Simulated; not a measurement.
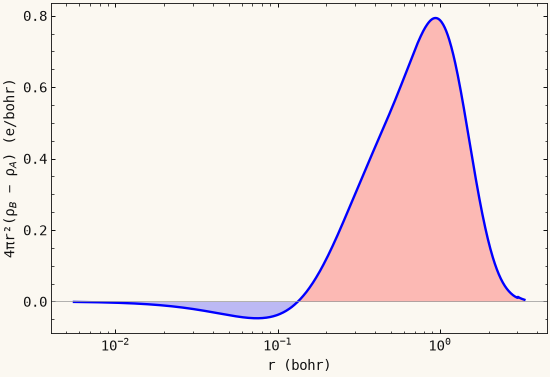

Two charge states of fluorine were computed: F²⁺ in [He] 2s2 2p3 (open shells shared over both j by 2j + 1); F³⁺ in [He] 2s2 2p2 (2p1/2: 2). Level of theory: Dirac Kohn-Sham, PBE, spin-unpolarised, spherical densities, point nucleus. Computed with the in-house radial solver.

The plot shows the radial density of run B less that of run A; on the logarithmic r axis, areas aren't charges.

Assign A and B and describe the change of the density.

A is F³⁺ in [He] 2s2 2p2 (2p1/2: 2); B is F²⁺ in [He] 2s2 2p3 (open shells shared over both j by 2j + 1). B holds 1.0 electrons more than A where the difference is positive (most at r = 0.94 bohr) and hardly less anywhere, a net change of +1. The energy of B less that of A is −60.5 eV.

Timing: of two timed runs behind this, the shorter took 0.05 s of wall time and the longer 0.06 s, on one thread (processor not recorded).
